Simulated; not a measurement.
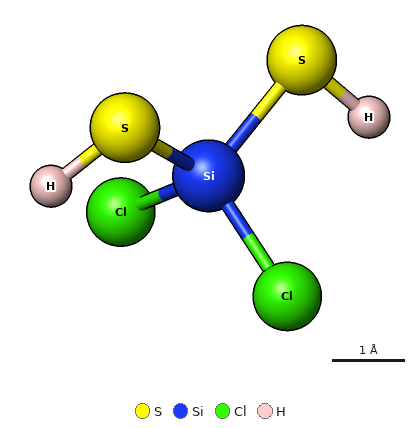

The input geometry (ball-and-stick view, seen at a tilt). Bond lengths as drawn: Cl–Si 2.04 Å, H–S 1.34 Å and S–Si 2.11 Å.

**Single-point calculation, with input and output: SiH₂S₂Cl₂ (charge +3)**

- system: SiH₂S₂Cl₂, charge +3, multiplicity 2
- method: UKS B3LYP5/6-31G*

Some settings of this run were made unusual or wrong on purpose. The geometry comes from this level: PBE0-D4/def2-TZVP.

The input:
```yaml
crystal:
  periodic: [false, false, false]
  atoms:
    - {symbol: S, position_ang: [-1.568145, 0.438605, 1.202734]}
    - {symbol: Si, position_ang: [0.019370, 0.025112, -0.125642]}
    - {symbol: S, position_ang: [1.387351, -1.109540, 1.013206]}
    - {symbol: Cl, position_ang: [-0.551798, -1.036610, -1.777366]}
    - {symbol: Cl, position_ang: [0.800599, 1.776870, -0.834662]}
    - {symbol: H, position_ang: [-1.937957, 1.550395, 0.543512]}
    - {symbol: H, position_ang: [1.911880, -1.712831, -0.067681]}
basis:
  gaussian: {orbitals: "6-31G*"}
total_charge: 3
magnetization: {spin_polarized: true, initial_magnetization: 1}
hamiltonian: {xc: {name: B3LYP5}}
accuracy: high
```

Run on 4 threads of Arm Neoverse N1, 23 GiB of memory available, shared host.

Command:
```bash
dft run in.yaml --threads 4 --pin off --events-out ev --progress --plain --max-ram 10444MiB
```

The program's output:
```
Functional definition: B3LYP5
  name "B3LYP5"
  cite "Stephens, Devlin, Chabalowski & Frisch, J. Phys. Chem. 98, 11623 (1994) doi:10.1021/j100096a001"
  cite "Becke, Phys. Rev. A 38, 3098 (1988) doi:10.1103/PhysRevA.38.3098"
  cite "Lee, Yang & Parr, Phys. Rev. B 37, 785 (1988) doi:10.1103/PhysRevB.37.785"
  cite "Vosko, Wilk & Nusair, Can. J. Phys. 58, 1200 (1980) doi:10.1139/p80-159"
  parameter a0 = 0.2
  parameter ax = 0.72
  parameter ac = 0.81
  exchange = (1 - a0 - ax)*slater_x + ax*b88_x + a0*exact_x
  correlation = (1 - ac)*vwn5_c + ac*lyp_c
2009 factors; integrals over basis functions are off by at most 5.2e-9 eV
mean field evaluation 1: about -54564.6155 eV, gradient 3.6e1 eV
mean field evaluation 2: about -54511.2237 eV, gradient 9.0e1 eV
mean field evaluation 4: about -54565.7498 eV, gradient 3.3e1 eV
mean field evaluation 8: about -54575.6399 eV, gradient 1.2e0 eV
mean field evaluation 16: about -54575.8222 eV, gradient 7.3e-3 eV
mean field evaluation 32: about -54575.8223 eV, gradient 6.1e-5 eV
mean field evaluation 64: about -54575.8197 eV, gradient 5.8e-1 eV
mean field evaluation 96: about -54575.8223 eV, gradient 6.1e-7 eV
mean field evaluation 128: about -54575.8027 eV, gradient 3.2e-3 eV
mean field evaluation 160: about -54575.7538 eV, gradient 7.0e-1 eV
mean field -54575.82225032 eV, -2005.6244748784 hartree, gradient 8.3e-8 eV, S^2 1.685258; 10 other end points of the search recorded, 0 dependent functions left out
reference -54575.82229084 eV, -2005.6244763673 hartree; 40, 39 occupied and 59, 60 virtual orbitals, 2009 factors
Total energy: -54575.82229084 eV, -2005.6244763673 hartree
```

What the run reported:

```csv
quantity,value
outcome,converged
total energy,−54575.8223 eV
⟨S²⟩,1.685
SCF solution under orbital rotations,stable
wall time,55 s (CPU time 3.6 min)
peak memory,0.74 GiB
```

What went wrong:

The input was spoiled on purpose: charge. The run converged all the same; its numbers are those of the faulty input and shouldn't be used. ⟨S²⟩ is 1.69 against 0.75 for a pure state: the solution is spin-contaminated.
